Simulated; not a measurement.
# HgRuC6: what a guessed cell relaxes into, part 2 of 3

Where does this trial cell of HgRuC6 go when cell and atoms are let free?

DFT PBE, scalar-relativistic, plane waves, PAW. The steps go on from the part before.

## (3) Rough relaxation on the coarse mesh

The input, input.yaml:

```yaml
crystal:
  lattice:
    - [0.0, 3.86456255, 3.86456255]
    - [3.86456255, 0.0, 3.86456255]
    - [3.86456255, 3.86456255, 0.0]
  atoms:
    - { symbol: Hg, position: [0.5, 0.5, 0.5] }
    - { symbol: Ru, position: [0.0, 0.0, 0.0] }
    - { symbol: C, position: [0.5, 0.0, 0.0] }
    - { symbol: C, position: [0.0, 0.5, 0.5] }
    - { symbol: C, position: [0.0, 0.5, 0.0] }
    - { symbol: C, position: [0.5, 0.0, 0.5] }
    - { symbol: C, position: [0.0, 0.0, 0.5] }
    - { symbol: C, position: [0.5, 0.5, 0.0] }
basis:
  ecutwfc: 420
kpoints:
  mp_grid: { grid: [4, 4, 4] }
hamiltonian:
  xc: pbe
scf:
  occupations: { method: gaussian, width: 0.1 }
  lower_state_search: "off"
output:
  forces: true
  stress: true
  eigenvalues: true
relax:
  adjacent_minimum: "off"
  f_tol: 0.04
  max_steps: 70
  cell: { stress_tol: 0.4 }
```

Run with:

```sh
$ dft run input.yaml --threads 1 --pin off --max-ram 2048MiB --backend cpu --events-out ev --progress --plain --runs-dir out
```

The log of the run:

```text
Warning: RAYON_NUM_THREADS=1 ignored (pool sized by the plan → 1); use --threads N
Engine: dft, aarch64-unknown-linux-gnu
Pseudopotentials: kind: paw
Pseudopotential: Hg, paw, valence charge 20, recommended cutoff 420 eV (normal), Hg.paw
Pseudopotential: Ru, paw, valence charge 16, recommended cutoff 420 eV (normal), Ru.paw
Pseudopotential: C, paw, valence charge 4, recommended cutoff 420 eV (normal), C.paw
Functional definition: PBE
  parameter kappa = 0.804
  parameter beta = 0.06672455060314922
  exchange = pbe_x(kappa = kappa, mu = beta*pi^2/3)
  correlation = pbe_c(beta = beta)
Crystal: 8 atoms, lattice volume = 115.433 Å³
Basis set: ecut = 420 eV, 2229 PW (Γ), exchange–correlation on 80×80×80 points (8 copies of the dense FFT grid, shifted against one another)
Bands: 38, of which v1, the nominal top of the filled ones, is band 30 counted from 1 (29 counted from 0)
Symmetry: 48 space group operations
Space group: Fm-3m (ITA 225), of the structure as read, at distance tolerance 4.9e-5 Å
k-points: 8 of 64
Non-local potential: Hg, projectors of the file, l = 0: 3, l = 1: 2, l = 2: 2, l = 3: 1
Non-local potential: Ru, projectors of the file, l = 0: 3, l = 1: 2, l = 2: 2, l = 3: 1
Non-local potential: C, projectors of the file, l = 0: 2, l = 1: 2, l = 2: 1
PAW form: soft (Blöchl's): semilocal exchange-correlation on the pseudo side does not see the compensation charge
PAW one-centre angular grid: Hg, 590 points (default); XC on 64 Gauss nodes
PAW one-centre angular grid: Ru, 590 points (default); XC on 64 Gauss nodes
PAW one-centre angular grid: C, 110 points (default); XC on 64 Gauss nodes
Initial density: superposition of atomic densities (neutral atoms: chi_scale 0, normalization atom), corrected by the library's trained network
Initial wavefunctions: pseudopotential atomic-orbital guess
Functional: x = pbe(κ = 0.804, μ = 0.2195149727645171), c = pbe(β = 0.06672455060314922)
SCF iter   1: F=—  HF=-21165.468267 eV  |F-HF|=—  |Δ(HF+E_count)|=         —  Δρ=1.89e-2  dr2=9.38e-1  ethr=1.77e-3  ⟨swp⟩=5.0  Hψ=990  notcnv=0
preconditioner: auto → Resta (q_TF=auto, 2.446 Å⁻¹)  ε∞=15.0  [insulator: Δε(μ)=0.123 eV  Ē_g=6.124 eV  σ=0.100 eV  W_gap=0.53  n_scr=26 (ndim 8)  ℏωp=22.9 eV  f_vac=0.000  D(μ)=5.20/eV (n_scr^D=58)  ε∞_Penn≈15.0]
SCF iter   2: F=—  HF=-21165.417926 eV  |F-HF|=—  |Δ(HF+E_count)|=   5.03e-2  Δρ=1.01e-2  dr2=2.69e-1  ethr=1.56e-3  ⟨swp⟩=1.0  Hψ=368  notcnv=0
preconditioner: auto → Kerker (q_TF=auto, 2.446 Å⁻¹)  [metal: Δε(μ)=0.082 eV  Ē_g=6.133 eV  σ=0.100 eV  W_gap=0.44  n_scr=26 (ndim 8)  ℏωp=22.9 eV  f_vac=0.000  D(μ)=6.23/eV (n_scr^D=58)]
SCF iter   3: F=—  HF=-21165.386953 eV  |F-HF|=—  |Δ(HF+E_count)|=   3.10e-2  Δρ=1.45e-3  dr2=2.99e-3  ethr=4.49e-4  ⟨swp⟩=1.1  Hψ=288  notcnv=0
SCF iter   4: F=—  HF=-21165.386578 eV  |F-HF|=—  |Δ(HF+E_count)|=   3.75e-4  Δρ=5.27e-4  dr2=7.96e-4  ethr=4.99e-6  ⟨swp⟩=2.6  Hψ=488  notcnv=0
SCF iter   5: F=—  HF=-21165.386579 eV  |F-HF|=—  |Δ(HF+E_count)|=   6.58e-7  Δρ=3.10e-4  dr2=2.38e-4  ethr=1.33e-6  ⟨swp⟩=2.6  Hψ=478  notcnv=0
SCF iter   6: F=—  HF=-21165.386570 eV  |F-HF|=—  |Δ(HF+E_count)|=   8.95e-6  Δρ=5.72e-5  dr2=6.28e-6  ethr=3.96e-7  ⟨swp⟩=1.0  Hψ=287  notcnv=0
SCF iter   7: F=—  HF=-21165.386595 eV  |F-HF|=—  |Δ(HF+E_count)|=   2.50e-5  Δρ=9.25e-6  dr2=2.06e-7  ethr=1.05e-8  ⟨swp⟩=1.1  Hψ=297  notcnv=0
SCF iter   8: F=-21165.386595 eV  HF=-21165.386595 eV  |F-HF|=6.86e-9  |Δ(HF+E_count)|=   1.78e-8  Δρ=2.43e-6  dr2=1.45e-8  ethr=1.67e-10  ⟨swp⟩=7.8  Hψ=1152  notcnv=0
SCF 1 converged in 8 iterations: F = -21165.386595 eV  dr2 = 1.45e-8
relax step   1: F+E_penalty+E_count = -21165.38659485 eV  Δ(F+E_penalty+E_count) = +0.000e0 eV  max|allowed force component| = 2.841e-28 eV/Å  Δτ_max = 0.0000 Å  P = -27.600 GPa  Ω = 115.433 Å³  (8 SCF iters, dr2 threshold 1.00e-7 eV, accepted)
Crystal: 8 atoms, lattice volume = 99.361 Å³
Basis set: ecut = 420 eV, 1917 PW (Γ), exchange–correlation on 80×80×80 points (8 copies of the dense FFT grid, shifted against one another)
Initial density: handed on by an earlier stage of this run
Initial wavefunctions: those handed on with the density
SCF iter   1: F=—  HF=-21168.124172 eV  |F-HF|=—  |Δ(HF+E_count)|=         —  Δρ=3.57e-2  dr2=2.58e0  ethr=3.10e-3  ⟨swp⟩=8.5  Hψ=1311  notcnv=0
preconditioner: auto → Kerker (q_TF=auto, 2.508 Å⁻¹)  [metal: Δε(μ)=0.048 eV  Ē_g=6.696 eV  σ=0.100 eV  W_gap=0.26  n_scr=26 (ndim 8)  ℏωp=24.7 eV  f_vac=0.000  D(μ)=13.49/eV (n_scr^D=180)]
SCF iter   2: F=—  HF=-21168.039822 eV  |F-HF|=—  |Δ(HF+E_count)|=   8.44e-2  Δρ=1.83e-2  dr2=6.76e-1  ethr=3.10e-3  ⟨swp⟩=1.0  Hψ=368  notcnv=0
SCF iter   3: F=—  HF=-21168.002043 eV  |F-HF|=—  |Δ(HF+E_count)|=   3.78e-2  Δρ=4.86e-3  dr2=5.06e-2  ethr=1.13e-3  ⟨swp⟩=1.0  Hψ=290  notcnv=0  defer=2
SCF iter   4: F=—  HF=-21167.999927 eV  |F-HF|=—  |Δ(HF+E_count)|=   2.12e-3  Δρ=9.45e-4  dr2=1.87e-3  ethr=8.43e-5  ⟨swp⟩=1.4  Hψ=293  notcnv=0  defer=2
SCF iter   5: F=—  HF=-21167.999915 eV  |F-HF|=—  |Δ(HF+E_count)|=   1.18e-5  Δρ=4.24e-4  dr2=4.59e-4  ethr=3.12e-6  ⟨swp⟩=1.0  Hψ=290  notcnv=0  defer=2
SCF iter   6: F=—  HF=-21167.999893 eV  |F-HF|=—  |Δ(HF+E_count)|=   2.15e-5  Δρ=1.33e-4  dr2=4.65e-5  ethr=7.65e-7  ⟨swp⟩=1.0  Hψ=298  notcnv=0  defer=8
SCF iter   7: F=—  HF=-21167.999890 eV  |F-HF|=—  |Δ(HF+E_count)|=   3.00e-6  Δρ=2.30e-5  dr2=1.29e-6  ethr=7.74e-8  ⟨swp⟩=1.1  Hψ=293  notcnv=0  defer=10
SCF iter   8: F=-21167.999890 eV  HF=-21167.999890 eV  |F-HF|=3.46e-9  |Δ(HF+E_count)|=   2.94e-8  Δρ=2.54e-6  dr2=8.31e-9  ethr=1.33e-9  ⟨swp⟩=8.5  Hψ=1150  notcnv=0
SCF 2 converged in 8 iterations: F = -21167.999890 eV  dr2 = 8.31e-9
relax step   2: F+E_penalty+E_count = -21167.99989040 eV  Δ(F+E_penalty+E_count) = -2.613e0 eV  max|allowed force component| = 2.070e-28 eV/Å  Δτ_max = 0.0000 Å  P = -22.841 GPa  Ω = 99.361 Å³  energy of the carried Pulay correction = +2.595e-2 eV  (8 SCF iters, dr2 threshold 8.00e-7 eV, accepted)
Crystal: 8 atoms, lattice volume = 84.854 Å³
Basis set: ecut = 420 eV, 1639 PW (Γ), exchange–correlation on 80×80×80 points (8 copies of the dense FFT grid, shifted against one another)
SCF iter   1: F=—  HF=-21169.774065 eV  |F-HF|=—  |Δ(HF+E_count)|=         —  Δρ=4.15e-2  dr2=2.80e0  ethr=3.10e-3  ⟨swp⟩=9.0  Hψ=1425  notcnv=0
preconditioner: auto → Kerker (q_TF=auto, 2.575 Å⁻¹)  [metal: Δε(μ)=0.059 eV  Ē_g=7.483 eV  σ=0.100 eV  W_gap=0.31  n_scr=26 (ndim 8)  ℏωp=26.7 eV  f_vac=0.000  D(μ)=6.48/eV (n_scr^D=64)]
SCF iter   2: F=—  HF=-21169.638583 eV  |F-HF|=—  |Δ(HF+E_count)|=   1.35e-1  Δρ=2.05e-2  dr2=7.00e-1  ethr=3.10e-3  ⟨swp⟩=1.0  Hψ=368  notcnv=0
SCF iter   3: F=—  HF=-21169.583669 eV  |F-HF|=—  |Δ(HF+E_count)|=   5.49e-2  Δρ=4.08e-3  dr2=2.93e-2  ethr=1.17e-3  ⟨swp⟩=1.8  Hψ=314  notcnv=0  defer=5
SCF iter   4: F=—  HF=-21169.581811 eV  |F-HF|=—  |Δ(HF+E_count)|=   1.86e-3  Δρ=6.02e-4  dr2=2.68e-4  ethr=4.88e-5  ⟨swp⟩=1.5  Hψ=318  notcnv=0  defer=7
SCF iter   5: F=—  HF=-21169.581815 eV  |F-HF|=—  |Δ(HF+E_count)|=   3.76e-6  Δρ=1.13e-4  dr2=2.19e-5  ethr=4.46e-7  ⟨swp⟩=2.0  Hψ=475  notcnv=0  defer=17
SCF iter   6: F=—  HF=-21169.581813 eV  |F-HF|=—  |Δ(HF+E_count)|=   1.08e-6  Δρ=3.67e-5  dr2=2.67e-6  ethr=3.66e-8  ⟨swp⟩=1.1  Hψ=288  notcnv=0  defer=17
SCF iter   7: F=-21169.581813 eV  HF=-21169.581813 eV  |F-HF|=8.51e-8  |Δ(HF+E_count)|=   2.45e-7  Δρ=8.10e-6  dr2=1.22e-7  ethr=1.33e-9  ⟨swp⟩=8.2  Hψ=1173  notcnv=0
SCF 3 converged in 7 iterations: F = -21169.581813 eV  dr2 = 1.22e-7
relax step   3: F+E_penalty+E_count = -21169.58181316 eV  Δ(F+E_penalty+E_count) = -1.582e0 eV  max|allowed force component| = 2.298e-28 eV/Å  Δτ_max = 0.0000 Å  P = -9.263 GPa  Ω = 84.854 Å³  energy of the carried Pulay correction = +5.297e-2 eV  (7 SCF iters, dr2 threshold 8.00e-7 eV, accepted)
Crystal: 8 atoms, lattice volume = 77.192 Å³
Basis set: ecut = 420 eV, 1459 PW (Γ), exchange–correlation on 80×80×80 points (8 copies of the dense FFT grid, shifted against one another)
iter 1 solved again at ethr=1.36e-3 eV; its pass at ethr=3.10e-3 eV (dr2=8.16e-1 eV) is discarded
SCF iter   1: F=—  HF=-21169.791868 eV  |F-HF|=—  |Δ(HF+E_count)|=         —  Δρ=2.46e-2  dr2=8.18e-1  ethr=1.36e-3  ⟨swp⟩=1.1  Hψ=1592  notcnv=0
preconditioner: auto → Kerker (q_TF=auto, 2.616 Å⁻¹)  [metal: Δε(μ)=0.023 eV  Ē_g=8.057 eV  σ=0.100 eV  W_gap=0.13  n_scr=14 (ndim 8)  ℏωp=28.0 eV  f_vac=0.000  D(μ)=3.71/eV (n_scr^D=26)]
SCF iter   2: F=—  HF=-21169.732698 eV  |F-HF|=—  |Δ(HF+E_count)|=   5.92e-2  Δρ=1.15e-2  dr2=1.85e-1  ethr=1.36e-3  ⟨swp⟩=1.0  Hψ=304  notcnv=0
SCF iter   3: F=—  HF=-21169.712190 eV  |F-HF|=—  |Δ(HF+E_count)|=   2.05e-2  Δρ=1.39e-3  dr2=1.72e-3  ethr=3.08e-4  ⟨swp⟩=1.4  Hψ=314  notcnv=0
SCF iter   4: F=—  HF=-21169.712152 eV  |F-HF|=—  |Δ(HF+E_count)|=   3.72e-5  Δρ=2.62e-4  dr2=3.24e-5  ethr=2.87e-6  ⟨swp⟩=2.1  Hψ=461  notcnv=0
SCF iter   5: F=—  HF=-21169.712168 eV  |F-HF|=—  |Δ(HF+E_count)|=   1.52e-5  Δρ=7.52e-5  dr2=4.87e-6  ethr=5.41e-8  ⟨swp⟩=2.0  Hψ=535  notcnv=0
SCF iter   6: F=-21169.712167 eV  HF=-21169.712167 eV  |F-HF|=1.06e-7  |Δ(HF+E_count)|=   7.31e-7  Δρ=1.69e-5  dr2=2.73e-7  ethr=1.33e-9  ⟨swp⟩=5.9  Hψ=1294  notcnv=0
SCF 4 converged in 6 iterations: F = -21169.712167 eV  dr2 = 2.73e-7
relax step   4: F+E_penalty+E_count = -21169.71216675 eV  Δ(F+E_penalty+E_count) = -1.304e-1 eV  max|allowed force component| = 5.984e-29 eV/Å  Δτ_max = 0.0000 Å  P = +5.791 GPa  Ω = 77.192 Å³  energy of the carried Pulay correction = +6.888e-2 eV  (6 SCF iters, dr2 threshold 8.00e-7 eV, accepted)
Crystal: 8 atoms, lattice volume = 79.655 Å³
Basis set: ecut = 420 eV, 1471 PW (Γ), exchange–correlation on 80×80×80 points (8 copies of the dense FFT grid, shifted against one another)
iter 1 solved again at ethr=1.72e-4 eV; its pass at ethr=3.10e-3 eV (dr2=1.03e-1 eV) is discarded
SCF iter   1: F=—  HF=-21169.761363 eV  |F-HF|=—  |Δ(HF+E_count)|=         —  Δρ=9.01e-3  dr2=1.15e-1  ethr=1.72e-4  ⟨swp⟩=1.0  Hψ=1449  notcnv=0
preconditioner: auto → Kerker (q_TF=auto, 2.602 Å⁻¹)  [metal: Δε(μ)=0.063 eV  Ē_g=7.956 eV  σ=0.100 eV  W_gap=0.32  n_scr=26 (ndim 8)  ℏωp=27.6 eV  f_vac=0.000  D(μ)=5.84/eV (n_scr^D=58)]
SCF iter   2: F=—  HF=-21169.753451 eV  |F-HF|=—  |Δ(HF+E_count)|=   7.91e-3  Δρ=4.25e-3  dr2=2.64e-2  ethr=1.72e-4  ⟨swp⟩=1.0  Hψ=304  notcnv=0
SCF iter   3: F=—  HF=-21169.750630 eV  |F-HF|=—  |Δ(HF+E_count)|=   2.82e-3  Δρ=5.72e-4  dr2=3.68e-4  ethr=4.41e-5  ⟨swp⟩=1.1  Hψ=305  notcnv=0
SCF iter   4: F=—  HF=-21169.750637 eV  |F-HF|=—  |Δ(HF+E_count)|=   6.46e-6  Δρ=1.12e-4  dr2=7.97e-6  ethr=6.13e-7  ⟨swp⟩=2.0  Hψ=527  notcnv=0
SCF iter   5: F=—  HF=-21169.750636 eV  |F-HF|=—  |Δ(HF+E_count)|=   2.54e-7  Δρ=2.94e-5  dr2=1.16e-6  ethr=1.33e-8  ⟨swp⟩=2.1  Hψ=400  notcnv=0
SCF iter   6: F=-21169.750636 eV  HF=-21169.750636 eV  |F-HF|=1.53e-8  |Δ(HF+E_count)|=   7.35e-8  Δρ=5.02e-6  dr2=2.79e-8  ethr=1.33e-9  ⟨swp⟩=4.4  Hψ=922  notcnv=0
SCF 5 converged in 6 iterations: F = -21169.750636 eV  dr2 = 2.79e-8
relax step   5: F+E_penalty+E_count = -21169.75063633 eV  Δ(F+E_penalty+E_count) = -3.847e-2 eV  max|allowed force component| = 3.461e-28 eV/Å  Δτ_max = 0.0000 Å  P = +0.062 GPa  Ω = 79.655 Å³  energy of the carried Pulay correction = +6.363e-2 eV  (6 SCF iters, dr2 threshold 8.00e-7 eV, accepted)
Basis set: ecut = 420 eV, 1471 PW (Γ), exchange–correlation on 72×72×72 points (8 copies of the dense FFT grid, shifted against one another)
Initial wavefunctions: pseudopotential atomic-orbital guess (no wavefunctions were taken with the density)
iter 1 solved again at ethr=3.75e-7 eV; its pass at ethr=3.10e-3 eV (dr2=2.25e-4 eV) is discarded
SCF iter   1: F=—  HF=-21169.734836 eV  |F-HF|=—  |Δ(HF+E_count)|=         —  Δρ=7.12e-4  dr2=7.02e-5  ethr=3.75e-7  ⟨swp⟩=3.0  Hψ=1784  notcnv=0
preconditioner: auto → Kerker (q_TF=auto, 2.602 Å⁻¹)  [metal: Δε(μ)=0.076 eV  Ē_g=7.928 eV  σ=0.100 eV  W_gap=0.41  n_scr=26 (ndim 8)  ℏωp=27.6 eV  f_vac=0.000  D(μ)=5.90/eV (n_scr^D=58)]
SCF iter   2: F=—  HF=-21169.734903 eV  |F-HF|=—  |Δ(HF+E_count)|=   6.75e-5  Δρ=3.72e-4  dr2=1.59e-5  ethr=1.17e-7  ⟨swp⟩=2.0  Hψ=540  notcnv=0
SCF iter   3: F=—  HF=-21169.734929 eV  |F-HF|=—  |Δ(HF+E_count)|=   2.53e-5  Δρ=3.54e-5  dr2=2.09e-7  ethr=2.66e-8  ⟨swp⟩=2.0  Hψ=540  notcnv=0
SCF iter   4: F=—  HF=-21169.734925 eV  |F-HF|=—  |Δ(HF+E_count)|=   3.26e-6  Δρ=3.15e-6  dr2=7.04e-9  ethr=3.49e-10  ⟨swp⟩=2.1  Hψ=451  notcnv=0
iter 5 did not close the SCF: its close was put off for the readings that it lacked (scf_convergence_deferred on its scf_iter line)
SCF iter   5: F=-21169.734925 eV  HF=-21169.734925 eV  |F-HF|=2.58e-10  |Δ(HF+E_count)|=  6.04e-10  Δρ=6.72e-7  dr2=3.99e-10  ethr=1.17e-11  ⟨swp⟩=2.2  Hψ=495  notcnv=0
SCF iter   6: F=-21169.734925 eV  HF=-21169.734925 eV  |F-HF|=2.55e-11  |Δ(HF+E_count)|=  8.37e-11  Δρ=1.40e-7  dr2=3.52e-11  ethr=1.00e-12  ⟨swp⟩=1.8  Hψ=912  notcnv=0
SCF 6 converged in 6 iterations: F = -21169.734925 eV  dr2 = 3.52e-11
relax step   6: F+E_penalty+E_count = -21169.73492545 eV  Δ(F+E_penalty+E_count) = +1.571e-2 eV  max|allowed force component| = 2.044e-28 eV/Å  Δτ_max = 0.0000 Å  P = -0.259 GPa  Ω = 79.655 Å³  stress off target by 2.59e-1 GPa  SCF on the basis re-selected at this cell (its energy is not comparable with the rows above)  (6 SCF iters)
basis re-selected at this cell: Δ(F+E_penalty+E_count) = +1.571e-2 eV, ΔP = -0.321 GPa vs the last step (what re-selecting the basis moved, of the pressure what is left beyond the Pulay correction that the steps carried, after the strain that the cell walked since its last selection, with what the two solves' SCF thresholds leave and, on support functions, any second-order correction that the steps lacked; it is no measure of the basis error at this ecutwfc). The dense FFT grid was sized anew with the basis: this SCF ran on 36×36×36 points, the steps before it on 40×40×40, so part of this shift can come from that change (see relax.cell in the input reference). This SCF's stress stands 2.59e-1 GPa from its target on what of the cell is left free (relax.cell.stress_tol is 4.00e-1 GPa) and its largest allowed force component is 2.04e-28 eV/Å (relax.f_tol is 4.00e-2 eV/Å): within both
SCF converged after 6 iterations
Free energy (F): -21169.734925 eV
Harris-Foulkes:  -21169.734925 eV  (|F-HF|=2.55e-11)
Internal energy: -21169.705416 eV  (E = F + TS)
E sigma→0 (E₀):  -21169.720171 eV
Entropy (-TS):   -0.029509 eV (-3.689 meV/atom)
Fermi energy:    13.933838 eV
--- Per-component energies (eV) ---
  E_band       = -445.246271
  E_kinetic    = 1579.252676
  E_local      = -4688.665066  (includes V_loc(G=0)·N_el)
  E_nonlocal   = 589.567844
  E_hartree    = 1799.976589
  E_xc         = -684.799342
  E_vxc        = -839.739842  (∫ρ·V_xc dr)
  E_paw        = -13988.216389  (= ΣΔE_a)
  E_vpaw       = -685.615613  (= ΣTr[D̂ρ^β])
  E_aug_tail   = 0.000503  (compensation charges beyond the density's cutoff)
  E_ewald      = -5776.822230
  E_smearing   = -0.029509  (= −TS)
  E_closure    = 0.000000  (closes the sum)
  Σ components = -21169.734925   (vs F -21169.734925, Δ=0.00e0)
--- Forces (eV/Å), atoms counted from 1 ---
  atom   1  Hg    -0.00000000     0.00000000    -0.00000000
  atom   2  Ru     0.00000000    -0.00000000     0.00000000
  atom   3  C     -0.00000000     0.00000000     0.00000000
  atom   4  C     -0.00000000     0.00000000     0.00000000
  atom   5  C     -0.00000000     0.00000000    -0.00000000
  atom   6  C      0.00000000     0.00000000     0.00000000
  atom   7  C     -0.00000000    -0.00000000     0.00000000
  atom   8  C     -0.00000000    -0.00000000    -0.00000000
  max |Σ_I F_I| component: 2.51e-28 eV/Å
--- Stress (GPa, compression-positive) ---
       -0.259287       0.000000       0.000000
        0.000000      -0.259287       0.000000
       -0.000000      -0.000000      -0.259287
  P = ⅓ Tr σ = -0.2593 GPa (-2.593 kbar)
--- Band table (eV; the first three rows and the last of 8) ---
  k-point 0: bands = ["-101.5441", "-58.9543", "-50.0260", "-50.0260", "-50.0260", "-28.9389", "-28.9389", "-28.9389", "-1.5238", "3.0400", "3.0400", "3.0400", "4.7647", "4.7647", "7.4504", "7.9761", "7.9761", "7.9761", "8.2355", "8.2355", "8.2355", "8.8194", "8.8194", "9.6196", "9.6196", "9.6196", "13.5944", "13.5944", "13.8810", "13.8816", "13.8816", "13.8816", "14.8375", "14.8375", "14.8375", "17.8999", "17.8999", "17.8999"]
  k-point 1: bands = ["-101.5441", "-58.9543", "-50.0260", "-50.0260", "-50.0260", "-28.9394", "-28.9390", "-28.9390", "-0.9902", "2.2034", "3.3304", "3.3304", "4.6362", "4.6362", "5.9815", "6.6168", "6.6168", "8.0069", "8.3504", "8.3504", "9.0314", "9.1886", "9.1886", "9.9704", "11.0625", "11.0625", "12.7114", "12.7114", "13.7093", "13.7093", "14.2518", "15.1948", "15.8191", "15.8191", "15.8589", "16.6290", "17.3503", "17.5085"]
  k-point 2: bands = ["-101.5441", "-58.9543", "-50.0260", "-50.0260", "-50.0260", "-28.9397", "-28.9390", "-28.9390", "0.2961", "0.6490", "3.7653", "3.7653", "4.5196", "4.5196", "5.1259", "5.6812", "5.6812", "7.7030", "8.4149", "8.4149", "9.2728", "9.3350", "9.3350", "12.2257", "12.2257", "12.4483", "12.6263", "12.6263", "12.7739", "13.6434", "13.6434", "14.8353", "15.4528", "15.4528", "16.0358", "16.3103", "16.7782", "16.7782"]
  k-point 7: bands = ["-101.5441", "-58.9543", "-50.0260", "-50.0260", "-50.0260", "-28.9394", "-28.9394", "-28.9392", "1.3232", "1.3232", "1.9473", "2.4232", "4.6253", "4.6253", "5.4677", "5.6134", "6.0347", "7.4423", "7.4423", "9.2064", "9.3493", "9.7914", "11.1165", "11.1165", "11.8726", "12.0759", "12.5202", "12.5202", "13.2987", "14.5384", "14.7172", "14.7172", "14.7528", "15.6431", "16.4991", "16.4991", "16.5676", "17.0900"]
--- Relaxed structure (5 steps of the walk, 5 accepted, 1 SCFs on fresh bases) ---
  F+E_penalty+E_count = -21169.73492545 eV   max|allowed force component| = 2.044e-28 eV/Å   (the final SCF, on the basis selected at the relaxed cell)
  cell:  # Å, volume = 79.6553 Å³
    - [1.049327973983833e-33, 3.415032707119812, 3.415032707119812]
    - [3.415032707119812, 4.617682945217654e-34, 3.415032707119812]
    - [3.415032707119812, 3.415032707119812, 4.442527491180843e-34]
  atoms:
    - { symbol: Hg, position: [0.5000000000000001, 0.5000000000000001, 0.5000000000000001] }
    - { symbol: Ru, position: [3.4476959455954982e-34, -3.4373135180916003e-34, -1.8371218791165285e-34] }
    - { symbol: C, position: [0.5000000000000001, 0.0, 0.0] }
    - { symbol: C, position: [0.0, 0.5000000000000001, 0.5000000000000002] }
    - { symbol: C, position: [0.0, 0.5000000000000001, 0.0] }
    - { symbol: C, position: [0.5000000000000001, 0.0, 0.5000000000000002] }
    - { symbol: C, position: [1.2276118076354472e-35, 1.2276118076354472e-35, 0.5000000000000001] }
    - { symbol: C, position: [0.5000000000000001, 0.5000000000000001, 0.0] }
```

Wall time 12 s (1 thread of Arm Neoverse V2, shared host); peak memory 0.39 GiB.

Relaxation path:

| step | energy from step 1 (eV/cell) | largest force component (eV/Å) | pressure (GPa) | volume (Å³) |
| --- | --- | --- | --- | --- |
| 1 | 0.0000 | 0.0000 | -27.60 | 115.43 |
| 2 | -2.6133 | 0.0000 | -22.84 | 99.36 |
| 3 | -4.1952 | 0.0000 | -9.26 | 84.85 |
| 4 | -4.3256 | 0.0000 | 5.79 | 77.19 |
| 5 | -4.3640 | 0.0000 | 0.06 | 79.66 |
| 6 | -4.3483 | 0.0000 | -0.26 | 79.66 |

Step 1 is the start. Step 6 repeats the geometry before it on a plane-wave basis chosen anew for that cell, so its energy need not be comparable with the rows above.

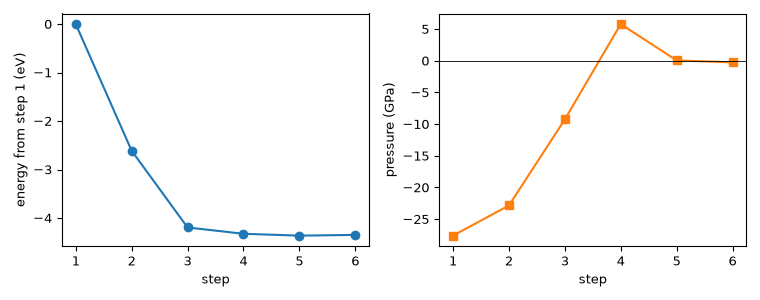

Energy and pressure along the relaxation.

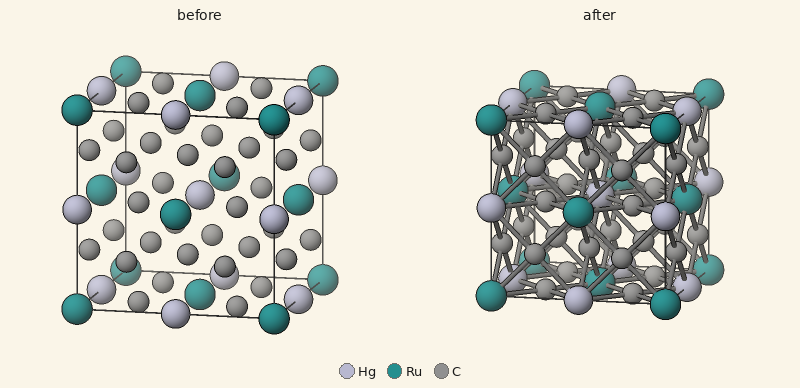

Before and after, at one scale.

Lengths and angles in the start's conventional setting:

|  | before | after | change |
| --- | --- | --- | --- |
| a (Å) | 7.729 | 6.830 | -11.6 % |
| b (Å) | 7.729 | 6.830 | -11.6 % |
| c (Å) | 7.729 | 6.830 | -11.6 % |
| volume (Å³/atom) | 14.43 | 9.96 | -31.0 % |
| shortest distance (Å) | 2.733 | 2.415 | -11.6 % |
| space group (0.01 Å) | Fm-3m | Fm-3m | same |

Forces and stress were held to the start's 48 operations: a distortion of lower symmetry was not tested.

(Continued in part 3 of 3.)
